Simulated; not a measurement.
# F interstitial in BaLiF₃: how the atoms around it move

An F interstitial in BaLiF₃, a crystal with space group Pm3̄m: charge state +1, in a supercell of 81 atoms. The atoms were relaxed with PBEsol.

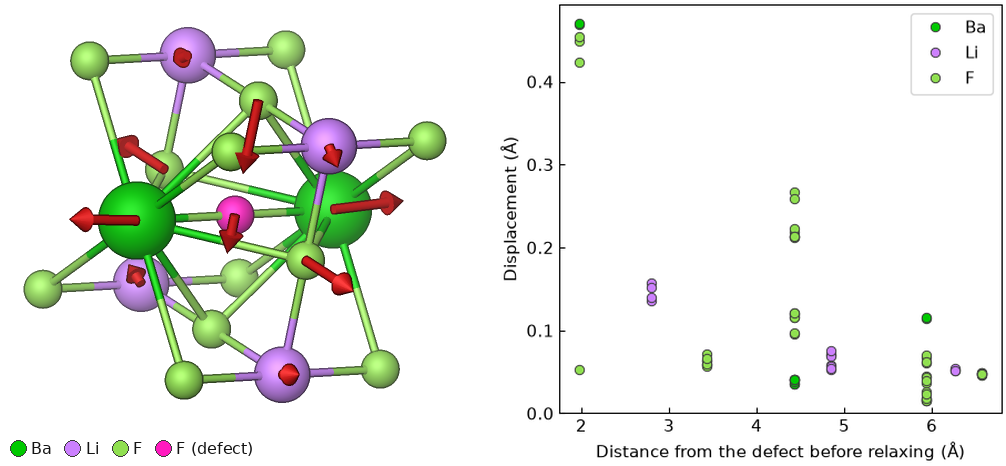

Left: the surroundings of the defect before relaxing, with arrows 3 times as long as the displacements. Right: how far each other atom moves.

The nearest neighbours of the F atom are four F and two Ba. Some of them move toward it and others away: F from 1.98 Å to 1.70–2.44 Å; Ba from 1.98 Å to 2.46 Å. F itself leaves the site's centre by 0.22 Å. The largest displacement of another atom is 0.47 Å; beyond 5.6 Å, half the shortest distance between a defect and its periodic image, no atom moves by more than 0.12 Å.

Measured cost: 6.2 min on 4 threads of Arm Neoverse V1, shared host (relaxation of atoms, PBEsol, Ba16Li16F49, 81 atoms, charge +1, k-mesh 1×1×1, cutoff 420 eV).
